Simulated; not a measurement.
# ScAl3: a closer look at a trial structure, part 3 of 4

Aim: for this structure of ScAl3, see whether it has a gap, which orbitals make up the states near it and how charge is shared, tighten the relaxation, test it by its phonons and repeat the electronic structure at other levels of theory.

DFT PBE, scalar-relativistic, plane waves, PAW. Earlier steps stand in the parts before.

## 5. Phonons on a q mesh

input.yaml

```yaml
crystal:
  lattice:
    - [4.1080527044, 0.0, 0.0]
    - [0.0, 4.1080527044, 0.0]
    - [0.0, 0.0, 4.1080527044]
  atoms:
    - { symbol: Sc, position: [0.0, 0.0, 0.0] }
    - { symbol: Al, position: [0.5, 0.0, 0.5] }
    - { symbol: Al, position: [0.0, 0.5, 0.5] }
    - { symbol: Al, position: [0.5, 0.5, 0.0] }
basis:
  ecutwfc: 420
kpoints:
  mp_grid: { grid: [12, 12, 12] }
hamiltonian:
  xc: pbe
scf:
  occupations: { method: fermi_dirac, width: 0.15 }
output:
  eigenvalues: true
phonons:
  method: dfpt
  eigenvectors: true
  qmesh: [2, 2, 2]
  temperatures: { t_max: 1000, t_step: 100 }
  qpath:
    path:
      - [[0.0, 0.0, 0.0], [0.0, 0.5, 0.0], [0.5, 0.5, 0.0], [0.0, 0.0, 0.0], [0.5, 0.5, 0.5], [0.0, 0.5, 0.0]]
      - [[0.5, 0.5, 0.5], [0.5, 0.5, 0.0]]
    npoints: 8
```

Launch:

```
> dft run input.yaml --threads 1 --pin off --max-ram 2560MiB --backend cpu --events-out ev --progress --plain --runs-dir out
```

The program printed:

```text
Warning: RAYON_NUM_THREADS=1 ignored (pool sized by the plan → 1); use --threads N
band count auto-derived: 15 (N_el = 20.0; filled up to band 10; 14 by the electrons, moments and atoms)
Engine: dft, x86_64-unknown-linux-gnu
Pseudopotentials: kind: paw
Pseudopotential: Sc, paw, valence charge 11, recommended cutoff 420 eV (normal), Sc.paw
Pseudopotential: Al, paw, valence charge 3, recommended cutoff 420 eV (normal), Al.paw
Functional definition: PBE
  parameter kappa = 0.804
  parameter beta = 0.06672455060314922
  exchange = pbe_x(kappa = kappa, mu = beta*pi^2/3)
  correlation = pbe_c(beta = beta)
Crystal: 4 atoms, lattice volume = 69.328 Å³
Basis set: ecut = 420 eV, 1357 PW (Γ), exchange–correlation on 60×60×60 points (8 copies of the dense FFT grid, shifted against one another)
Bands: 15, of which v1, the nominal top of the filled ones, is band 10 counted from 1 (9 counted from 0)
Symmetry: 48 space group operations
k-points: 84 of 1728
Non-local potential: Sc, projectors of the file, l = 0: 3, l = 1: 2, l = 2: 3, l = 3: 1
Non-local potential: Al, projectors of the file, l = 0: 2, l = 1: 2, l = 2: 1
PAW form: soft (Blöchl's): semilocal exchange-correlation on the pseudo side does not see the compensation charge
PAW one-centre angular grid: Sc, 590 points (default); XC on 64 Gauss nodes
PAW one-centre angular grid: Al, 110 points (default); XC on 64 Gauss nodes
Initial density: superposition of atomic densities (neutral atoms: chi_scale 0, normalization atom), corrected by the library's trained network
Initial wavefunctions: pseudopotential atomic-orbital guess
Functional: x = pbe(κ = 0.804, μ = 0.2195149727645171), c = pbe(β = 0.06672455060314922)
SCF iter   1: F=—  HF=-3750.187074 eV  |F-HF|=—  |Δ(HF+E_count)|=         —  Δρ=2.46e-3  dr2=1.18e-2  ethr=1.77e-3  ⟨swp⟩=5.3  Hψ=7138  notcnv=0
preconditioner: auto → Kerker (q_TF=auto, 2.218 Å⁻¹)  [metal: Δε(μ)=0.024 eV  Ē_g=5.817 eV  σ=0.150 eV  W_gap=0.04  n_scr=18 (ndim 8)  ℏωp=15.4 eV  f_vac=0.000  D(μ)=1.34/eV (n_scr^D=6)]
SCF iter   2: F=—  HF=-3750.184878 eV  |F-HF|=—  |Δ(HF+E_count)|=   2.20e-3  Δρ=1.27e-3  dr2=2.35e-3  ethr=5.88e-5  ⟨swp⟩=1.0  Hψ=1932  notcnv=0
SCF iter   3: F=—  HF=-3750.184363 eV  |F-HF|=—  |Δ(HF+E_count)|=   5.15e-4  Δρ=4.93e-4  dr2=4.01e-4  ethr=1.17e-5  ⟨swp⟩=2.1  Hψ=1748  notcnv=0
SCF iter   4: F=—  HF=-3750.184262 eV  |F-HF|=—  |Δ(HF+E_count)|=   1.01e-4  Δρ=8.69e-5  dr2=5.77e-6  ethr=2.00e-6  ⟨swp⟩=2.0  Hψ=1717  notcnv=0
SCF iter   5: F=—  HF=-3750.184263 eV  |F-HF|=—  |Δ(HF+E_count)|=   1.23e-6  Δρ=1.80e-5  dr2=1.48e-7  ethr=2.89e-8  ⟨swp⟩=2.2  Hψ=1736  notcnv=0
SCF iter   6: F=—  HF=-3750.184264 eV  |F-HF|=—  |Δ(HF+E_count)|=   1.24e-6  Δρ=2.55e-6  dr2=3.70e-9  ethr=7.42e-10  ⟨swp⟩=2.6  Hψ=2249  notcnv=0
SCF iter   7: F=—  HF=-3750.184264 eV  |F-HF|=—  |Δ(HF+E_count)|=  3.18e-10  Δρ=3.38e-7  dr2=1.12e-10  ethr=1.85e-11  ⟨swp⟩=2.8  Hψ=2129  notcnv=0
SCF iter   8: F=-3750.184264 eV  HF=-3750.184264 eV  |F-HF|=0.00e0  |Δ(HF+E_count)|=  1.05e-11  Δρ=3.70e-8  dr2=9.64e-13  ethr=1.00e-12  ⟨swp⟩=4.8  Hψ=4504  notcnv=0
SCF 1 converged in 8 iterations: F = -3750.184264 eV  dr2 = 9.64e-13
Initial density: read from a saved state, or passed on in memory by an earlier SCF of this step, an earlier step, the calling program or the single point that the run made first
iter 1 solved again at ethr=1.67e-8 eV; its pass at ethr=3.10e-3 eV (dr2=3.34e-6 eV) is discarded
SCF iter   1: F=—  HF=-3750.184263 eV  |F-HF|=—  |Δ(HF+E_count)|=         —  Δρ=1.26e-7  dr2=3.94e-12  ethr=1.67e-8  ⟨swp⟩=2.8  Hψ=10357  notcnv=0
eigensolver tolerance schedule: the retry pair's looser diagonalisation over-reported the residual by 847621.71 of it (diagonalisation noise at an unbounded share of the residual, at the tolerance the schedule requests for it); recorded, not acted on — ethr = c·dr2/N_el stays at c = 1.0e-1
preconditioner: auto → Kerker (q_TF=auto, 2.218 Å⁻¹)  [metal: Δε(μ)=0.040 eV  Ē_g=5.840 eV  σ=0.150 eV  W_gap=0.07  n_scr=18 (ndim 8)  ℏωp=15.4 eV  f_vac=0.000  D(μ)=1.35/eV (n_scr^D=6)]
SCF iter   2: F=—  HF=-3750.184264 eV  |F-HF|=—  |Δ(HF+E_count)|=   6.88e-7  Δρ=6.50e-8  dr2=1.25e-12  ethr=1.00e-12  ⟨swp⟩=4.9  Hψ=4732  notcnv=0
SCF iter   3: F=-3750.184264 eV  HF=-3750.184264 eV  |F-HF|=0.00e0  |Δ(HF+E_count)|=  1.36e-12  Δρ=4.08e-8  dr2=5.52e-13  ethr=1.00e-12  ⟨swp⟩=1.0  Hψ=2904  notcnv=0
SCF 2 converged in 3 iterations: F = -3750.184264 eV  dr2 = 5.52e-13
phonons: the bands overlap, so this run is a metal and interpolates without the dipole-dipole term. If the crystal is really an insulator or semiconductor, its LO-TO splitting is missing
NSCF: frozen V_eff on 84 k-points
NSCF: frozen V_eff on 343 k-points
DFPT response loops at q = (0, 0, 0) (fractional): preconditioner auto → Kerker (q_TF=auto, 2.218 Å⁻¹) (partly filled bands, converged f_vac=0.000); β = 1.00, the filter's whole step (`scf.mixing.beta` (0.50) is not read by the response loops under this deck's `scf.mixing.preconditioner`; to damp them name `kerker` or `kerker_dos`, under which they read `scf.mixing.beta`, and type it under 1.00, their step now; both keys bind the ground state too); Broyden in place of MSR1
NSCF: frozen V_eff on 686 k-points
DFPT response loops at q = (0, 0, -0.5) (fractional): mixed as the last ones told, above
NSCF: frozen V_eff on 686 k-points
DFPT response loops at q = (0, -0.5, -0.5) (fractional): mixed as the last ones told, above
NSCF: frozen V_eff on 686 k-points
DFPT response loops at q = (-0.5, -0.5, -0.5) (fractional): mixed as the last ones told, above
SCF converged after 8 iterations
Free energy (F): -3750.184264 eV
Harris-Foulkes:  -3750.184264 eV  (|F-HF|=0.00e0)
Internal energy: -3750.082583 eV  (E = F + TS)
E sigma→0 (E₀):  -3750.133424 eV
Entropy (-TS):   -0.101681 eV (-25.420 meV/atom)
Fermi energy:    9.089202 eV
--- Per-component energies (eV) ---
  E_band       = -128.316740
  E_kinetic    = 332.362197
  E_local      = -1012.094744  (includes V_loc(G=0)·N_el)
  E_nonlocal   = 114.687970
  E_hartree    = 391.387542
  E_xc         = -224.775621
  E_vxc        = -217.744400  (∫ρ·V_xc dr)
  E_paw        = -2358.417589  (= ΣΔE_a)
  E_vpaw       = -128.302826  (= ΣTr[D̂ρ^β])
  E_aug_tail   = 0.000003  (compensation charges beyond the density's cutoff)
  E_ewald      = -993.232341
  E_smearing   = -0.101681  (= −TS)
  E_closure    = 0.000000  (closes the sum)
  Σ components = -3750.184264   (vs F -3750.184264, Δ=0.00e0)
--- Band table (eV; the first three rows and the last of 84) ---
  k-point 0: bands = ["-39.9441", "-18.6407", "-18.6407", "-18.6407", "-0.8567", "6.4816", "6.4816", "7.2822", "7.2822", "7.2822", "10.3485", "10.3773", "10.3773", "10.3773", "13.7465"]
  k-point 1: bands = ["-39.9440", "-18.6427", "-18.6405", "-18.6405", "-0.7935", "5.8872", "6.5320", "7.2913", "7.2913", "7.7031", "10.3377", "10.3377", "10.3971", "10.6183", "13.1399"]
  k-point 2: bands = ["-39.9438", "-18.6482", "-18.6401", "-18.6401", "-0.6052", "4.9483", "6.6804", "7.3152", "7.3152", "8.2373", "10.2448", "10.2448", "10.4525", "11.2482", "12.2795"]
  k-point 83: bands = ["-39.9408", "-18.6626", "-18.6626", "-18.6626", "4.3150", "4.3150", "4.3150", "4.6782", "6.1431", "6.1431", "6.1431", "10.0052", "11.6595", "11.6595", "13.0439"]
--- Phonons (Γ-DFPT): 3 representative perturbations + reference (Σ response iterations 9) ---
  ASR residual: 6.675e-4 → 0.000e0 eV/Å²; symmetrization residual: 3.738e-6 eV/Å²
  ASR residual per site (eV/Å²): 6.67e-4 4.28e-5 4.28e-5 4.28e-5
  Γ frequencies (cm⁻¹): 0.00 0.00 0.00 230.45 230.45 230.45 251.12 251.12 251.12 327.57 327.57 327.57
--- Phonons (arbitrary-q DFPT): 4 irreducible q on the 2×2×2 mesh ---
  q = [0.0000, 0.0000, 0.0000] (star 1, of the zone-centre solve; hermiticity 8.08e-7, symmetrization 5.01e-14): -0.00 -0.00 -0.00 230.45 230.45 230.45 251.12 251.12 251.12 327.57 327.57 327.57
  q = [0.0000, 0.0000, -0.5000] (star 3, 7 solved perturbations in 2107 linear systems a pass and spin channel, the states on 343 of 1728 k-point pairs; hermiticity 9.66e-7, symmetrization 6.58e-14): 171.32 171.32 180.90 180.90 227.91 229.82 264.15 271.51 276.46 276.46 304.64 304.64
  q = [0.0000, -0.5000, -0.5000] (star 3, 7 solved perturbations in 2107 linear systems a pass and spin channel, the states on 343 of 1728 k-point pairs; hermiticity 2.80e-7, symmetrization 2.03e-13): 161.96 180.63 180.63 217.94 221.43 238.19 244.91 244.91 249.12 298.00 305.10 305.10
  q = [-0.5000, -0.5000, -0.5000] (star 1, 3 solved perturbations in 735 linear systems a pass and spin channel, the states on 343 of 1728 k-point pairs; hermiticity 3.09e-7, symmetrization 4.28e-13): 141.91 141.91 174.50 174.50 174.50 231.40 231.40 231.40 272.83 335.50 335.50 335.50
  sum rule: each row above includes the acoustic sum rule's correction from the zone centre's row sums; it moved no ω² by more than (2.01 cm⁻¹)²
  mesh force constants: q→R imaginary residual 1.20e-17; ASR residual 6.675e-4 → 0.000e0 eV/Å²; symmetrization residual 8.882e-15 eV/Å²
  interpolated dispersion: 50 rows × 12 modes
  density of states and harmonic sums: on the 16×16×16 q-mesh, interpolated from the force constants of a 2×2×2 supercell (no non-analytic term)
  largest difference from the sums on the solved wave vectors: F 7.27e-2 eV, S 1.05e-4 and C_V 3.23e-5 eV/K
  zero-point energy: 0.174500 eV/cell   skipped modes (ω ≤ 0): 3   left out of the sums: 6.10e-5 of the cell's modes: C_V's classical limit lies that fraction below 3 k_B per atom; for a crystal, a wire or a layer, F and S can be off by more, and a phonons.interpolated_qmesh denser along its periods is the remedy for the sampling
```

Run time: 23 min. Hardware: 1 thread of Intel Xeon at 2.50GHz (Skylake/Cascade Lake), shared host; peak memory 1.1 GiB.

From phbands.tsv, interpolated from the 2×2×2 mesh, the frequencies at the labelled points (cm⁻¹; i: imaginary):

```
point                                      frequencies
    X  171 171 181 181 228 230 264 272 276 276 305 305
    M  162 181 181 218 221 238 245 245 249 298 305 305
    R  142 142 174 174 174 231 231 231 273 336 336 336
```

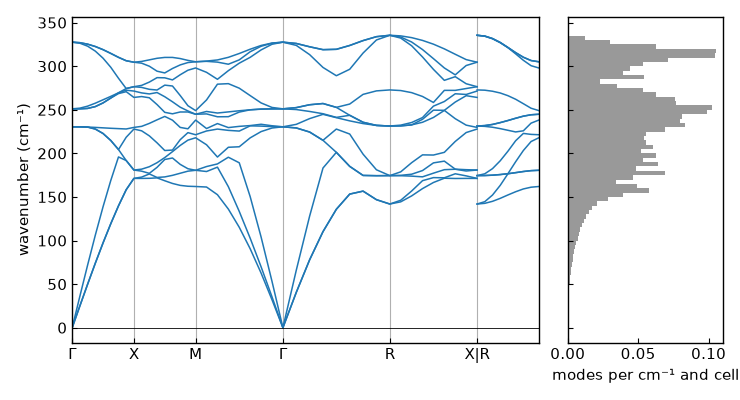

Phonon dispersion and density of states; imaginary frequencies are drawn below zero.

phthermo.tsv, divided by the number of atoms:

```
T (K)  F_vib (meV)  S (k_B)  C_V (k_B)
    0         43.6     0.00       0.00
  100         42.2     0.59       1.30
  200         31.5     1.89       2.36
  300         10.5     2.92       2.69
  400        -18.2     3.71       2.82
  500        -53.0     4.35       2.88
  600        -92.9     4.88       2.92
  700       -136.9     5.33       2.94
  800       -184.6     5.72       2.95
  900       -235.4     6.07       2.96
 1000       -289.1     6.39       2.97
```

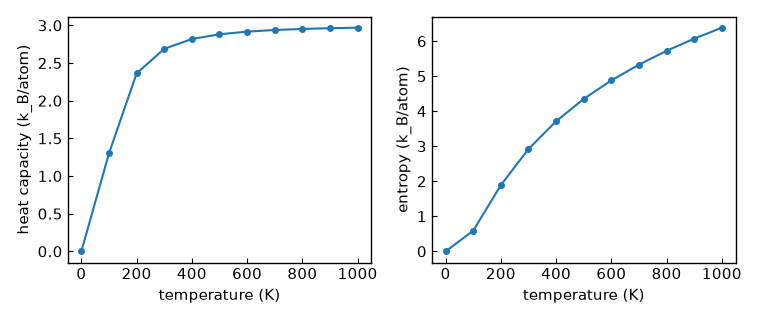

Harmonic heat capacity and entropy; the classical limit of the heat capacity is 3 k_B.

(Continued in part 4 of 4.)
